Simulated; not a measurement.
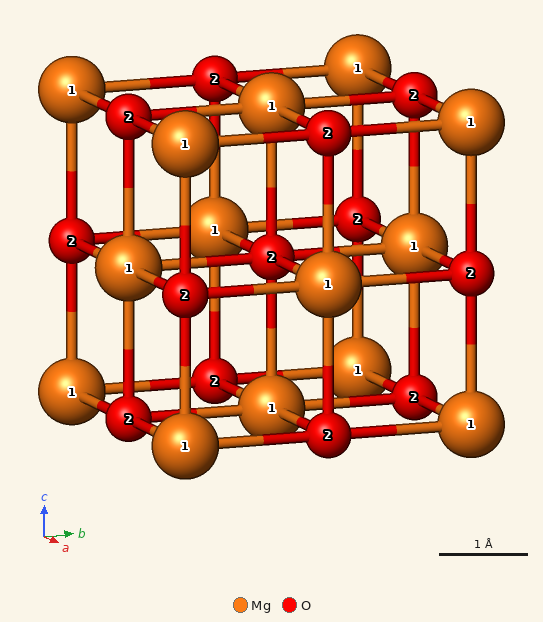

The structure (ball-and-stick view of the cell 4 times as large as that of the calculation, set on its symmetry axes, seen slightly off an axis; atoms are numbered from 1 in the order of the input). Near neighbours in the crystal (not all of them lie inside the picture): Mg has 6 O at 1.75 Å; O has 6 Mg at 1.75 Å.

# MgO: single-point calculation

System: MgO (2 atoms in the cell).
Method: DFT r2SCAN, scalar-relativistic, plane waves, PAW, no spin polarisation.

The structure derives from an entry of the Crystallography Open Database. Figures and captions count atoms from 1; the log counts them from 0 in places.

Input file
```yaml
crystal:
  lattice:
    - [0.0, 1.7512019025, 1.7512019025]
    - [1.7512019025, 0.0, 1.7512019025]
    - [1.7512019025, 1.7512019025, 0.0]
  atoms:
    - { symbol: Mg, position: [0.0, 0.0, 0.0] }
    - { symbol: O, position: [0.5, 0.5, 0.5] }
basis:
  ecutwfc: 500
kpoints:
  mp_grid: { grid: [12, 12, 12] }
  band_path:
    path:
      - [[0.0, 0.0, 0.0], [0.5, 0.0, 0.5], [0.625, 0.25, 0.625]]
      - [[0.375, 0.375, 0.75], [0.0, 0.0, 0.0], [0.5, 0.5, 0.5], [0.5, 0.25, 0.75], [0.5, 0.0, 0.5]]
    npoints: 12
hamiltonian:
  xc: r2scan
scf:
  occupations: { method: gaussian, width: 0.02 }
  n_extra_bands: 6
output:
  forces: true
  stress: true
  eigenvalues: true
```

Launched with:
```bash
dft run input.yaml --threads 1 --pin off --max-ram 2560MiB --backend cpu --events-out ev --progress --plain --runs-dir out
```

The program's output
```
scf.n_extra_bands = 6 over 8 filled bands (N_el = 16.0): the run solves 14 bands
Engine: dft, aarch64-unknown-linux-gnu
Pseudopotentials: kind: paw
Pseudopotential: Mg, paw, valence charge 10, recommended cutoff 500 eV (meta_gga), Mg.paw
Pseudopotential: O, paw, valence charge 6, recommended cutoff 500 eV (meta_gga), O.paw
Functional definition: r2SCAN
  parameter k0 = 0.174
  parameter k1 = 0.065
  parameter a1 = 4.9479
  exchange = r2scan_x(k0 = k0, k1 = k1, a1 = a1)
  correlation = r2scan_c
Crystal: 2 atoms, lattice volume = 10.741 Å³
Basis set: ecut = 500 eV, 283 PW (Γ), exchange–correlation on 80×80×80 points (64 copies of the dense FFT grid, shifted against one another)
Bands: 14, of which v1, the nominal top of the filled ones, is band 8 counted from 1 (7 counted from 0)
Symmetry: 48 space group operations
Space group: Fm-3m (ITA 225), of the structure as read, at distance tolerance 2.2e-5 Å
k-points: 72 of 1728
Non-local potential: Mg, projectors of the file, l = 0: 3, l = 1: 2, l = 2: 1
Non-local potential: O, projectors of the file, l = 0: 2, l = 1: 2, l = 2: 1
PAW form: soft (Blöchl's): semilocal exchange-correlation on the pseudo side does not see the compensation charge
PAW frozen core: Mg, regenerated for the run's functional (the file was generated under x = pbe(κ = 0.804, μ = 0.2195149727645171), c = pbe(β = 0.06672455060314922))
PAW frozen core: O, regenerated for the run's functional (the file was generated under x = pbe(κ = 0.804, μ = 0.2195149727645171), c = pbe(β = 0.06672455060314922))
PAW one-centre angular grid: Mg, 302 points (default); XC on 224 Gauss nodes
PAW one-centre angular grid: O, 302 points (default); XC on 160 Gauss nodes
Initial density: superposition of atomic densities (neutral atoms: chi_scale 0, normalization atom), corrected by the library's trained network
Initial wavefunctions: pseudopotential atomic-orbital guess
Functional: x = r2scan, c = r2scan; τ floored in thin density (d = 2e-4 eV/Å³)
SCF iter   1: F=—  HF=-2493.888801 eV  |F-HF|=—  |Δ(HF+E_count)|=         —  Δρ=2.74e-2  dr2=4.65e-2  dr2_τ=2.52e-1  ethr=1.77e-3  ⟨swp⟩=5.9  Hψ=5645  notcnv=0
preconditioner: auto → none  [insulator: Δε(μ)=9.568 eV  Ē_g=44.709 eV  σ=0.020 eV  W_gap=1.00  n_scr=0 (ndim 8)  ℏωp=42.4 eV  f_vac=0.000  D(μ)=0.00/eV (n_scr^D=0)  ε∞_Penn≈1.9]
SCF iter   2: F=—  HF=-2494.045505 eV  |F-HF|=—  |Δ(HF+E_count)|=   1.57e-1  Δρ=9.75e-3  dr2=6.74e-3  dr2_τ=1.47e-3  ethr=2.91e-4  ⟨swp⟩=2.1  Hψ=2417  notcnv=0  defer=108
SCF iter   3: F=—  HF=-2494.044697 eV  |F-HF|=—  |Δ(HF+E_count)|=   8.08e-4  Δρ=4.13e-3  dr2=8.82e-4  dr2_τ=1.15e-4  ethr=4.21e-5  ⟨swp⟩=2.5  Hψ=1438  notcnv=0  defer=108
SCF iter   4: F=—  HF=-2494.045003 eV  |F-HF|=—  |Δ(HF+E_count)|=   3.06e-4  Δρ=6.28e-4  dr2=1.60e-5  dr2_τ=3.38e-6  ethr=5.51e-6  ⟨swp⟩=2.5  Hψ=1585  notcnv=0  defer=108
SCF iter   5: F=—  HF=-2494.045017 eV  |F-HF|=—  |Δ(HF+E_count)|=   1.37e-5  Δρ=5.15e-5  dr2=8.64e-8  dr2_τ=1.84e-8  ethr=1.00e-7  ⟨swp⟩=2.3  Hψ=1242  notcnv=0  defer=108
SCF iter   6: F=-2494.045017 eV  HF=-2494.045017 eV  |F-HF|=1.11e-9  |Δ(HF+E_count)|=   2.16e-7  Δρ=6.62e-6  dr2=1.39e-9  dr2_τ=4.61e-10  ethr=5.40e-10  ⟨swp⟩=7.0  Hψ=4587  notcnv=0
SCF 1 converged in 6 iterations: F = -2494.045017 eV  dr2 = 1.39e-9
  greatest PAW one-centre occupation: 1.000 electrons in one spin orbital (limit 2), on the Mg atom at site 0 (counted from 0), in its partial waves of l = 1
```

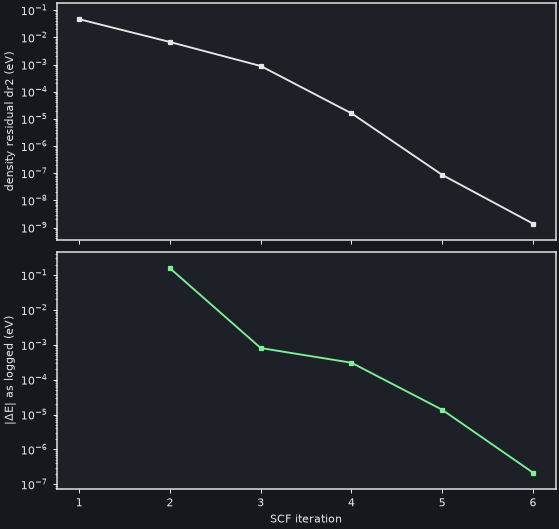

Convergence of the self-consistent field: density residual dr2 and size of the energy change against the SCF iteration. The residual falls at every step.

```
NSCF: frozen V_eff on 74 k-points
SCF converged after 6 iterations
Free energy (F): -2494.045017 eV
Harris-Foulkes:  -2494.045017 eV  (|F-HF|=1.11e-9)
Internal energy: -2494.045017 eV  (E = F + TS)
E sigma→0 (E₀):  -2494.045017 eV
Fermi energy:    21.985912 eV
--- Per-component energies (eV) ---
  E_band       = -167.794349
  E_kinetic    = 279.448641
  E_local      = -1236.726288  (includes V_loc(G=0)·N_el)
  E_nonlocal   = 145.166519
  E_hartree    = 432.138397
  E_xc         = -109.728861
  E_vxc        = -157.716376  (∫ρ·V_xc dr)
  E_paw        = -453.667970  (= ΣΔE_a)
  E_vpaw       = -71.791394  (= ΣTr[D̂ρ^β])
  E_aug_tail   = 0.001283  (compensation charges beyond the density's cutoff)
  E_vtau       = 9.547278  (kinetic-family band-sum trace: ∫τ·v_τ [+ j·A + Jᵃ·Aᵃ] dr)
  E_ewald      = -1550.618589
  E_core_change = -0.058149  (= ΣΔE_core)
  E_smearing   = -0.000000  (= −TS)
  E_closure    = -0.000000  (closes the sum)
  Σ components = -2494.045017   (vs F -2494.045017, Δ=0.00e0)
--- Forces (eV/Å), atoms counted from 1 ---
  atom   1  Mg    -0.00000000     0.00000000    -0.00000000
  atom   2  O      0.00000000    -0.00000000     0.00000000
  max |Σ_I F_I| component: 1.74e-29 eV/Å
--- Stress (GPa, compression-positive) ---
      279.989638       0.000000       0.000000
        0.000000     279.989638       0.000000
        0.000000       0.000000     279.989638
  P = ⅓ Tr σ = 279.9896 GPa (2799.896 kbar)
--- Band table (eV; the first three rows and the last of 72) ---
  k-point 0: bands = ["-56.7924", "-21.6645", "-21.6645", "-21.6645", "-5.0525", "16.9585", "16.9585", "16.9585", "30.4132", "36.7558", "36.7558", "36.7558", "42.8127", "45.1848"]
  k-point 1: bands = ["-56.7852", "-21.7179", "-21.6672", "-21.6672", "-4.8604", "16.3701", "16.8306", "16.8306", "30.8065", "35.6761", "37.0996", "37.0996", "44.7888", "45.1352"]
  k-point 2: bands = ["-56.7657", "-21.8607", "-21.6747", "-21.6747", "-4.3149", "14.8719", "16.4940", "16.4940", "31.4218", "34.5707", "38.0341", "38.0341", "45.1095", "45.1095"]
  k-point 71: bands = ["-56.6507", "-22.0437", "-22.0437", "-21.9067", "-1.1958", "11.9301", "11.9301", "13.7895", "33.6446", "33.6446", "38.8173", "43.1258", "49.6047", "49.6047"]
```

Summary

| quantity | value |
| --- | --- |
| outcome | converged |
| space group (tolerance 0.01 Å) | Fm-3m (225) |
| electrons treated | 16 |
| free energy | −2494.0450 eV |
| Fermi energy | 21.986 eV |
| gap on the k-point mesh | 10.05 eV |
| gap on the band path | 10.05 eV |
| pressure | 279.99 GPa |
| largest force (length of the vector) | under 0.001 eV/Å |
| hardware | 1 thread of Arm Neoverse V1, 24 GiB of memory available, shared host |
| wall time | 2.8 s |
| peak memory | 0.28 GiB |

Notes

The cell is under a pressure of 280 GPa at this level, so it is not at its equilibrium volume.
